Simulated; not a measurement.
**Geometry relaxation, with input and output: CH$_{5}$AlClNO**

CH$_{5}$AlClNO, computed with RKS PBE0-D4/def2-SVP.

The input holds or restrains some coordinates.

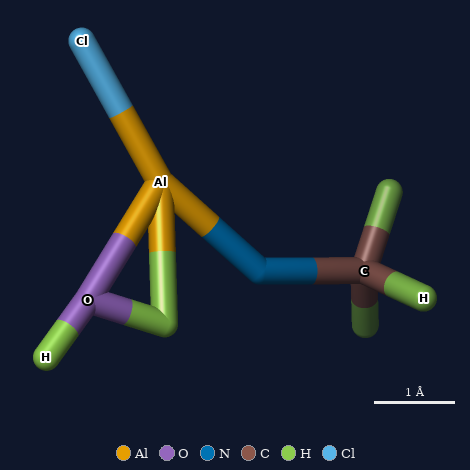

The input geometry (stick view, seen at a tilt). Sticks mark near contacts. Bond lengths as drawn: Al–Cl 2.04 Å, Al–H 1.80 Å, Al–N 1.73 Å, Al–O 1.86 Å, C–H 1.09 to 1.10 Å, C–N 1.44 Å and H–O 0.96 to 1.09 Å.

## Input file
```yaml
crystal:
  periodic: [false, false, false]
  atoms:
    - {symbol: Al, position_ang: [-1.164200, -0.674800, 0.031700]}
    - {symbol: O, position_ang: [-0.429300, -1.502800, -1.462200]}
    - {symbol: N, position_ang: [0.294600, 0.248900, 0.070800]}
    - {symbol: C, position_ang: [0.904800, 1.280500, 0.868700]}
    - {symbol: H, position_ang: [0.258500, -0.756600, -1.073600]}
    - {symbol: Cl, position_ang: [-3.010900, -1.340800, 0.570700]}
    - {symbol: H, position_ang: [-0.111100, -1.953800, -2.243900]}
    - {symbol: H, position_ang: [1.153400, 2.142100, 0.236400]}
    - {symbol: H, position_ang: [1.834400, 0.911800, 1.320900]}
    - {symbol: H, position_ang: [0.269900, 1.645400, 1.680700]}
basis:
  gaussian: {orbitals: def2-SVP}
hamiltonian: {xc: pbe0, dispersion: d4}
relax: {f_tol: 0.04, max_steps: 150, escape_saddle: false, constraints: [{distance: [1, 4]}, {distance: [0, 1]}, {distance: [2, 4]}]}
```

Hardware: 4 threads of Arm Neoverse V1, 23 GiB of memory available, shared host.

Command:
```bash
dft run in.yaml --threads 4 --pin off --events-out ev --progress --plain --max-ram 9574MiB
```

## The program's output
```
Functional definition: PBE0
  name "PBE0"
  cite "Adamo & Barone, J. Chem. Phys. 110, 6158 (1999) doi:10.1063/1.478522"
  cite "Perdew, Burke & Ernzerhof, Phys. Rev. Lett. 77, 3865 (1996) doi:10.1103/PhysRevLett.77.3865"
  parent pbe
  parameter a = 0.25
  parameter kappa = 0.804
  parameter beta = 0.06672455060314922
  exchange = (1 - a)*pbe_x(kappa = kappa, mu = beta*pi^2/3) + a*exact_x
  correlation = pbe_c(beta = beta)
1081 factors; integrals over basis functions are off by at most 2.4e-4 eV
mean field evaluation 1: about -23742.9615 eV, gradient 7.1e1 eV
mean field evaluation 2: about -23687.7500 eV, gradient 1.4e2 eV
mean field evaluation 4: about -23754.0214 eV, gradient 1.1e1 eV
mean field evaluation 8: about -23754.2607 eV, gradient 3.5e-1 eV
mean field evaluation 16: about -23754.2610 eV, gradient 3.2e-5 eV
mean field -23754.26096544 eV, -872.9529892637 hartree, gradient 3.2e-5 eV, S^2 0.000000; 0 other end points of the search recorded, 0 dependent functions left out
the calculation of the forces begins
reference -23754.26099396 eV, -872.9529903116 hartree; 28, 28 occupied and 75, 75 virtual orbitals, 1081 factors
relax step   1: F+E_penalty+E_count = -23754.42598035 eV  Δ(F+E_penalty+E_count) = +0.000e0 eV  max|allowed force component| = 1.311e0 eV/Å  Δτ_max = 0.0000 Å  (28 SCF iters, accepted)
  distance O 1 - H 4 held at 1.086689 Å   reaction = -6.9089e-1 eV/Å
  distance Al 0 - O 1 held at 1.859408 Å   reaction = +3.3015e-1 eV/Å
  distance N 2 - H 4 held at 1.523806 Å   reaction = +2.3352e-1 eV/Å
these checks for a lower state are left out or cut short: starts, cluster_reference, orbital_swaps, neighbouring_geometries, increment
1081 factors; integrals over basis functions are off by at most 2.3e-4 eV
mean field -23754.41841689 eV, -872.9587754978 hartree, gradient 1.9e-5 eV, S^2 0.000000; 0 other end points of the search recorded, 0 dependent functions left out
[... from here on the field's lines of each further geometry are left out, up to the last ...]
relax step   2: F+E_penalty+E_count = -23754.58241263 eV  Δ(F+E_penalty+E_count) = -1.564e-1 eV  max|allowed force component| = 4.706e-1 eV/Å  Δτ_max = 0.0874 Å  (32 SCF iters, accepted)
relax step   3: F+E_penalty+E_count = -23754.62536262 eV  Δ(F+E_penalty+E_count) = -4.295e-2 eV  max|allowed force component| = 3.954e-1 eV/Å  Δτ_max = 0.0420 Å  (31 SCF iters, accepted)
relax step   4: F+E_penalty+E_count = -23754.67085595 eV  Δ(F+E_penalty+E_count) = -4.549e-2 eV  max|allowed force component| = 2.918e-1 eV/Å  Δτ_max = 0.0811 Å  (31 SCF iters, accepted)
relax step   5: F+E_penalty+E_count = -23754.68696993 eV  Δ(F+E_penalty+E_count) = -1.611e-2 eV  max|allowed force component| = 2.286e-1 eV/Å  Δτ_max = 0.0491 Å  (30 SCF iters, accepted)
relax step   6: F+E_penalty+E_count = -23754.68840925 eV  Δ(F+E_penalty+E_count) = -1.439e-3 eV  max|allowed force component| = 1.026e-1 eV/Å  Δτ_max = 0.0447 Å  (32 SCF iters, accepted)
relax step   7: F+E_penalty+E_count = -23754.69224517 eV  Δ(F+E_penalty+E_count) = -3.836e-3 eV  max|allowed force component| = 1.133e-1 eV/Å  Δτ_max = 0.0450 Å  (30 SCF iters, accepted)
relax step   8: F+E_penalty+E_count = -23754.70778861 eV  Δ(F+E_penalty+E_count) = -1.554e-2 eV  max|allowed force component| = 7.107e-1 eV/Å  Δτ_max = 0.0819 Å  (31 SCF iters, accepted)
relax step   9: F+E_penalty+E_count = -23754.73484415 eV  Δ(F+E_penalty+E_count) = -2.706e-2 eV  max|allowed force component| = 7.745e-1 eV/Å  Δτ_max = 0.0895 Å  (29 SCF iters, accepted)
relax step  10: F+E_penalty+E_count = -23754.75668870 eV  Δ(F+E_penalty+E_count) = -2.184e-2 eV  max|allowed force component| = 8.151e-1 eV/Å  Δτ_max = 0.1219 Å  (30 SCF iters, accepted)
relax step  11: F+E_penalty+E_count = -23754.75931636 eV  Δ(F+E_penalty+E_count) = -2.628e-3 eV  max|allowed force component| = 6.583e-1 eV/Å  Δτ_max = 0.0431 Å  (31 SCF iters, accepted)
relax step  12: F+E_penalty+E_count = -23754.76655011 eV  Δ(F+E_penalty+E_count) = -7.234e-3 eV  max|allowed force component| = 1.741e-1 eV/Å  Δτ_max = 0.0341 Å  (31 SCF iters, accepted)
the calculation of the forces begins
reference -23754.60307126 eV, -872.9655614206 hartree; 28, 28 occupied and 75, 75 virtual orbitals, 1081 factors
relax step  13: F+E_penalty+E_count = -23754.76789672 eV  Δ(F+E_penalty+E_count) = -1.347e-3 eV  max|allowed force component| = 1.328e-2 eV/Å  Δτ_max = 0.0263 Å  (31 SCF iters, accepted)
  distance O 1 - H 4 held at 1.086689 Å   reaction = -1.1977e0 eV/Å
  distance Al 0 - O 1 held at 1.859408 Å   reaction = -3.0864e-1 eV/Å
  distance N 2 - H 4 held at 1.523806 Å   reaction = +2.4329e-1 eV/Å
```

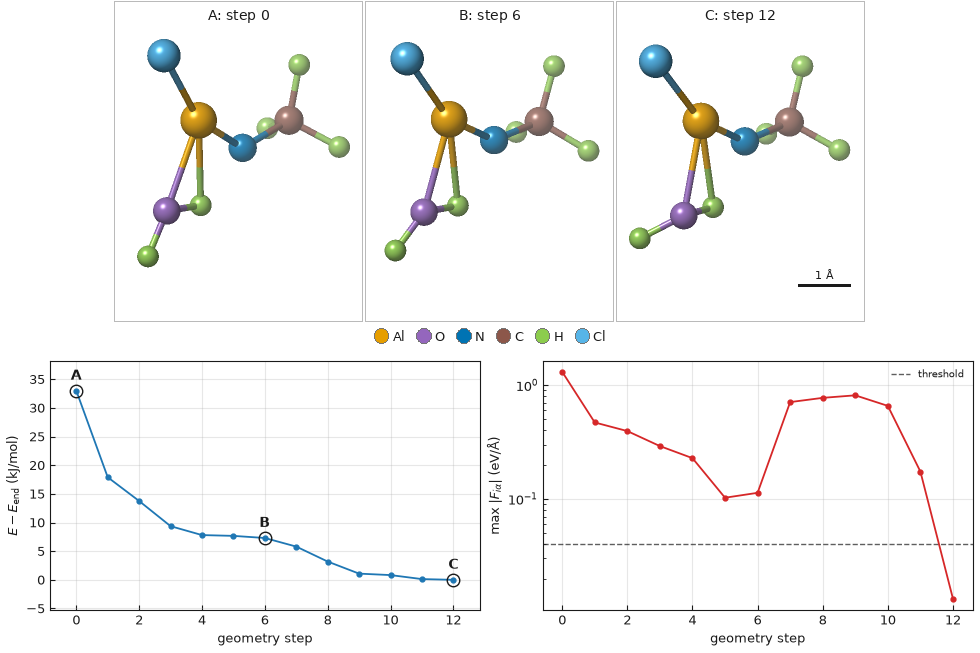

Frames of the restrained relaxation (ball-and-stick view, seen at a tilt) above the curves, on which the letters mark them (the first geometry is step 0 here and step 1 in the log).

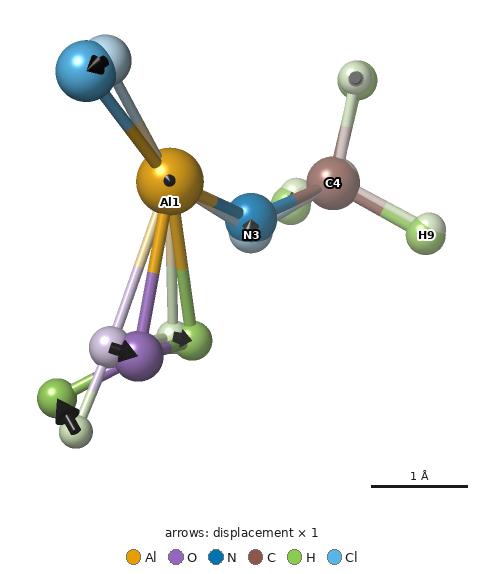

Start (faint) and end (solid) with the displacements as black arrows, at true length (ball-and-stick view, seen at a tilt). The two geometries are laid on each other by the best rigid fit. The energy falls by 33.0 kJ/mol in 12 geometry steps. The largest force component left free by the constraints goes from 1.3 to 0.013 eV/Å. H7 moves most after the best rigid fit: 0.44 Å. Largest moves by element: H 0.44 Å, O 0.31 Å, Cl 0.26 Å, N 0.15 Å, Al 0.08 Å, C 0.05 Å. Among the contacts that change: Al1–H5 1.803 → 1.879 Å, Al1–Cl6 2.036 → 2.089 Å, Al1–N3 1.727 → 1.693 Å, N3–C4 1.440 → 1.419 Å. Among the angles that change: Al1–O2–H7 176.0° → 126.9°, Al1–N3–C4 138.9° → 150.3°, Al1–O2–H5 69.9° → 74.1°. (Atoms are counted from 1 in the order of the input.)

```
1081 factors; integrals over basis functions are off by at most 2.4e-4 eV
mean field -23754.60304336 eV, -872.9655603954 hartree, gradient 1.7e-5 eV, S^2 0.000000; 1 other end points of the search recorded, 0 dependent functions left out
the calculation of the forces begins
reference -23754.60307126 eV, -872.9655614206 hartree; 28, 28 occupied and 75, 75 virtual orbitals, 1081 factors
Total energy: -23754.76792462 eV, -872.9716196697 hartree
Atom 0 at    -1.181309    -0.756888     0.049192 Å, force    -0.165627     0.129875     0.212758 eV/Å
Atom 1 at    -0.202454    -1.610353    -1.281537 Å, force    -0.507193    -1.055340    -0.599954 eV/Å
Atom 2 at     0.182229     0.239790     0.163453 Å, force     0.047704    -0.161805    -0.165605 eV/Å
Atom 3 at     0.903160     1.271208     0.819743 Å, force    -0.008934     0.011985    -0.004605 eV/Å
Atom 4 at     0.412716    -0.780209    -0.944907 Å, force     0.642939     1.075657     0.560351 eV/Å
Atom 5 at    -3.107280    -1.491718     0.388755 Å, force    -0.002594     0.000636     0.001484 eV/Å
Atom 6 at    -0.394618    -1.619902    -2.225705 Å, force    -0.013280    -0.004730    -0.005577 eV/Å
Atom 7 at     1.176466     2.092097     0.125960 Å, force     0.005323     0.006030     0.008021 eV/Å
Atom 8 at     1.858271     0.909131     1.251683 Å, force     0.003023    -0.009446    -0.004058 eV/Å
Atom 9 at     0.352920     1.746745     1.653563 Å, force    -0.001361     0.007138    -0.002815 eV/Å
Dipole moment:    -0.009033    -0.165629    -0.478574 e Å
```

## Trajectory as extended XYZ (Å, eV, eV/Å), 13 frames, from step=1 to step=13
```
10
Properties=species:S:1:pos:R:3:forces:R:3 step=1 energy=-23754.42598
Al   -1.1642   -0.6748    0.0317    0.9833   0.5447  -0.0834
O    -0.4293   -1.5028   -1.4622   -0.1361   0.0381   0.1736
N     0.2946    0.2489    0.0708   -1.3166  -0.7702   0.0691
C     0.9048    1.2805    0.8687   -0.1186  -0.7778  -0.8639
H     0.2585   -0.7566   -1.0736    1.4650   0.8039  -0.1021
Cl   -3.0109   -1.3408    0.5707   -0.9782  -0.3446   0.2909
H    -0.1111   -1.9538   -2.2439   -0.2798  -0.0950   0.0690
H     1.1534    2.1421    0.2364    0.2107   0.3582  -0.0233
H     1.8344    0.9118    1.3209    0.3411   0.0891   0.1872
H     0.2699    1.6454    1.6807   -0.1707   0.1535   0.2830
10
Properties=species:S:1:pos:R:3:forces:R:3 step=2 energy=-23754.58241
Al   -1.1877   -0.6795    0.0426   -0.0210  -0.0655  -0.0778
O    -0.3973   -1.4693   -1.4435   -0.0200  -0.2944  -0.3060
N     0.2556    0.2358    0.0833   -0.3404   0.0014   0.2681
C     0.9040    1.2653    0.8504   -0.1640  -0.4706  -0.4537
H     0.3200   -0.7330   -1.0911    0.6640   0.8075   0.4764
Cl   -3.0898   -1.3767    0.5820    0.1191   0.0326  -0.0496
H    -0.1055   -1.9371   -2.2257   -0.4070  -0.1976   0.0403
H     1.1653    2.1352    0.2220    0.0672   0.1105  -0.0336
H     1.8467    0.9069    1.3014    0.1213   0.0103   0.0496
H     0.2887    1.6522    1.6788   -0.0193   0.0659   0.0862
10
Properties=species:S:1:pos:R:3:forces:R:3 step=3 energy=-23754.62536
Al   -1.2059   -0.6865    0.0472   -0.1035  -0.1746  -0.1430
O    -0.3745   -1.4470   -1.4319   -0.0971  -0.5075  -0.5066
N     0.2215    0.2345    0.1078    0.0404   0.2107   0.2309
C     0.9017    1.2574    0.8426   -0.0728  -0.1937  -0.1829
H     0.3432   -0.7101   -1.0817    0.4373   0.8118   0.6479
Cl   -3.1101   -1.4050    0.5597    0.1668   0.0470  -0.0656
H    -0.1169   -1.9357   -2.2143   -0.3954  -0.1673   0.0696
H     1.1710    2.1234    0.2040   -0.0078  -0.0112  -0.0092
H     1.8553    0.8980    1.2812   -0.0071  -0.0094  -0.0096
H     0.3148    1.6710    1.6856    0.0392  -0.0059  -0.0315
10
Properties=species:S:1:pos:R:3:forces:R:3 step=4 energy=-23754.67086
Al   -1.2247   -0.6986    0.0486   -0.1723  -0.2249  -0.1600
O    -0.3382   -1.4184   -1.4189   -0.3971  -0.8677  -0.7056
N     0.1755    0.2426    0.1557    0.2460   0.1493   0.0031
C     0.9039    1.2543    0.8370    0.0522   0.1441   0.1421
H     0.3616   -0.6751   -1.0464    0.4579   0.8799   0.6941
Cl   -3.1286   -1.4594    0.5024    0.1922   0.0625  -0.0631
H    -0.1600   -1.9463   -2.2044   -0.2736   0.0789   0.2800
H     1.1785    2.1068    0.1750   -0.0659  -0.1148   0.0283
H     1.8689    0.8857    1.2536   -0.1188  -0.0121  -0.0591
H     0.3632    1.7085    1.6975    0.0794  -0.0951  -0.1598
10
Properties=species:S:1:pos:R:3:forces:R:3 step=5 energy=-23754.68697
Al   -1.2287   -0.7001    0.0462   -0.0532  -0.1786  -0.1539
O    -0.3175   -1.4107   -1.4106   -0.6922  -0.9306  -0.5804
N     0.1604    0.2525    0.1788    0.1686  -0.0220  -0.1820
C     0.9100    1.2585    0.8395   -0.0035   0.1070   0.1023
H     0.3608   -0.6508   -1.0320    0.6271   0.9402   0.7036
Cl   -3.1250   -1.4865    0.4617    0.1018   0.0381  -0.0289
H    -0.1969   -1.9616   -2.1911   -0.1195   0.1464   0.2286
H     1.1766    2.1005    0.1643   -0.0220  -0.0579   0.0314
H     1.8750    0.8783    1.2406   -0.0662   0.0059  -0.0329
H     0.3855    1.7199    1.7028    0.0591  -0.0484  -0.0877
10
Properties=species:S:1:pos:R:3:forces:R:3 step=6 energy=-23754.68841
Al   -1.2148   -0.7230    0.0459   -0.0030  -0.0431  -0.1244
O    -0.2959   -1.4265   -1.4095   -0.7939  -0.9169  -0.3624
N     0.1655    0.2455    0.1776    0.0942  -0.1376  -0.2600
C     0.9036    1.2575    0.8398    0.0141   0.0802   0.0944
H     0.3739   -0.6590   -1.0309    0.6576   1.0255   0.7138
Cl   -3.1296   -1.4475    0.4832    0.1026  -0.0125  -0.0572
H    -0.2062   -1.9442   -2.2120   -0.0721   0.0516   0.0456
H     1.1620    2.1008    0.1632   -0.0080  -0.0485   0.0415
H     1.8702    0.8840    1.2423   -0.0502   0.0292  -0.0246
H     0.3713    1.7123    1.7007    0.0588  -0.0279  -0.0667
10
Properties=species:S:1:pos:R:3:forces:R:3 step=7 energy=-23754.69224
Al   -1.2118   -0.7227    0.0516    0.0652   0.0046  -0.1737
O    -0.2962   -1.4315   -1.4033   -0.8501  -0.9280  -0.2033
N     0.1687    0.2482    0.1832    0.0459  -0.2017  -0.2307
C     0.9068    1.2647    0.8415    0.0371  -0.0167   0.0142
H     0.3798   -0.6778   -1.0084    0.7249   1.1145   0.5943
Cl   -3.1198   -1.4723    0.4502    0.0080  -0.0222  -0.0071
H    -0.2487   -1.9318   -2.2199   -0.0017   0.0699   0.0137
H     1.1711    2.1008    0.1622   -0.0142   0.0033  -0.0231
H     1.8710    0.8948    1.2466    0.0100  -0.0173   0.0080
H     0.3791    1.7275    1.6965   -0.0250  -0.0065   0.0078
10
Properties=species:S:1:pos:R:3:forces:R:3 step=8 energy=-23754.70779
Al   -1.2068   -0.7156    0.0375    0.1517   0.0469  -0.0858
O    -0.2594   -1.4916   -1.3616   -0.7779  -0.7337   0.5024
N     0.1734    0.2606    0.1612   -0.0293  -0.2856  -0.2778
C     0.9068    1.2668    0.8401   -0.0164   0.0012  -0.0723
H     0.3852   -0.6902   -1.0106    0.7496   1.1304   0.5771
Cl   -3.1105   -1.4611    0.4427   -0.0686  -0.0423  -0.0025
H    -0.2911   -1.8870   -2.2211   -0.0312  -0.1664  -0.7107
H     1.1622    2.1147    0.1735    0.0226   0.0360  -0.0054
H     1.8720    0.8966    1.2409    0.0131  -0.0306   0.0047
H     0.3684    1.7068    1.6977   -0.0137   0.0440   0.0703
10
Properties=species:S:1:pos:R:3:forces:R:3 step=9 energy=-23754.73484
Al   -1.1984   -0.7242    0.0375    0.0177   0.0751  -0.0044
O    -0.2322   -1.5416   -1.3248   -0.5768  -0.9122   0.4750
N     0.1698    0.2696    0.1442    0.0164  -0.2739  -0.2289
C     0.9034    1.2700    0.8315   -0.0265   0.0091  -0.0184
H     0.3975   -0.7213   -0.9909    0.6635   1.1493   0.5314
Cl   -3.1081   -1.4660    0.4355   -0.0286  -0.0243  -0.0114
H    -0.3241   -1.8044   -2.2301   -0.1065  -0.0800  -0.7745
H     1.1702    2.1183    0.1702    0.0238   0.0282  -0.0109
H     1.8613    0.8889    1.2398    0.0163  -0.0108  -0.0009
H     0.3606    1.7105    1.6873    0.0008   0.0395   0.0431
10
Properties=species:S:1:pos:R:3:forces:R:3 step=10 energy=-23754.75669
Al   -1.1890   -0.7394    0.0384   -0.0704   0.1008   0.1296
O    -0.2106   -1.5872   -1.2963   -0.4379  -1.0472   0.3179
N     0.1861    0.2424    0.1573    0.0407  -0.1722  -0.1710
C     0.9023    1.2690    0.8254   -0.0149   0.0318  -0.0357
H     0.4172   -0.7657   -0.9618    0.5979   1.1068   0.5532
Cl   -3.1122   -1.4675    0.4045   -0.0053  -0.0073  -0.0126
H    -0.3715   -1.6922   -2.2246   -0.1410  -0.0226  -0.8151
H     1.1535    2.1082    0.1455    0.0210   0.0153   0.0057
H     1.8678    0.9126    1.2370    0.0169  -0.0208   0.0022
H     0.3564    1.7198    1.6745   -0.0070   0.0155   0.0258
10
Properties=species:S:1:pos:R:3:forces:R:3 step=11 energy=-23754.75932
Al   -1.1849   -0.7450    0.0385   -0.0828   0.1246   0.2460
O    -0.1887   -1.6132   -1.2697   -0.7266  -1.1057  -1.3114
N     0.1839    0.2457    0.1584    0.0158  -0.0886  -0.2181
C     0.9041    1.2742    0.8224   -0.0450  -0.0372   0.0102
H     0.4104   -0.7597   -0.9640    0.6604   1.0366   0.6329
Cl   -3.1116   -1.4753    0.3843   -0.0009  -0.0040  -0.0094
H    -0.3986   -1.6712   -2.2226    0.1556   0.0484   0.6583
H     1.1603    2.1148    0.1452   -0.0003  -0.0187   0.0038
H     1.8671    0.9070    1.2332   -0.0030   0.0261  -0.0055
H     0.3581    1.7226    1.6743    0.0270   0.0185  -0.0069
10
Properties=species:S:1:pos:R:3:forces:R:3 step=12 energy=-23754.76655
Al   -1.1815   -0.7531    0.0466   -0.1535   0.1512   0.1879
O    -0.2069   -1.6085   -1.2860   -0.5427  -1.0812  -0.6829
N     0.1871    0.2389    0.1624   -0.0206  -0.1690  -0.1564
C     0.9014    1.2740    0.8227    0.0381  -0.0531  -0.0332
H     0.4142   -0.7855   -0.9426    0.6703   1.1041   0.5025
Cl   -3.1109   -1.4767    0.3919    0.0002  -0.0032  -0.0011
H    -0.3853   -1.6425   -2.2354    0.0182   0.0397   0.1741
H     1.1623    2.1038    0.1344   -0.0009  -0.0022   0.0081
H     1.8636    0.9121    1.2394   -0.0009   0.0255   0.0113
H     0.3562    1.7374    1.6668   -0.0083  -0.0118  -0.0104
10
Properties=species:S:1:pos:R:3:forces:R:3 step=13 energy=-23754.76790
Al   -1.1813   -0.7569    0.0492   -0.1656   0.1299   0.2128
O    -0.2025   -1.6104   -1.2815   -0.5072  -1.0553  -0.6000
N     0.1822    0.2398    0.1635    0.0477  -0.1618  -0.1656
C     0.9032    1.2712    0.8197   -0.0089   0.0120  -0.0046
H     0.4127   -0.7802   -0.9449    0.6429   1.0757   0.5604
Cl   -3.1073   -1.4917    0.3888   -0.0026   0.0006   0.0015
H    -0.3946   -1.6199   -2.2257   -0.0133  -0.0047  -0.0056
H     1.1765    2.0921    0.1260    0.0053   0.0060   0.0080
H     1.8583    0.9091    1.2517    0.0030  -0.0094  -0.0041
H     0.3529    1.7467    1.6536   -0.0014   0.0071  -0.0028
```

## Summary

```csv
quantity,value
outcome,converged under the restraints of the input
total energy,−23754.7679 eV
mean-field energy,−23754.6031 eV
dispersion energy,−0.1649 eV
SCF solution under orbital rotations,stable
"largest force (length of the vector) at the end, held atoms and coordinates included",1.373 eV/Å
dipole moment,2.43 D
wall time,26 s (CPU time 89 s)
peak memory,0.23 GiB
```
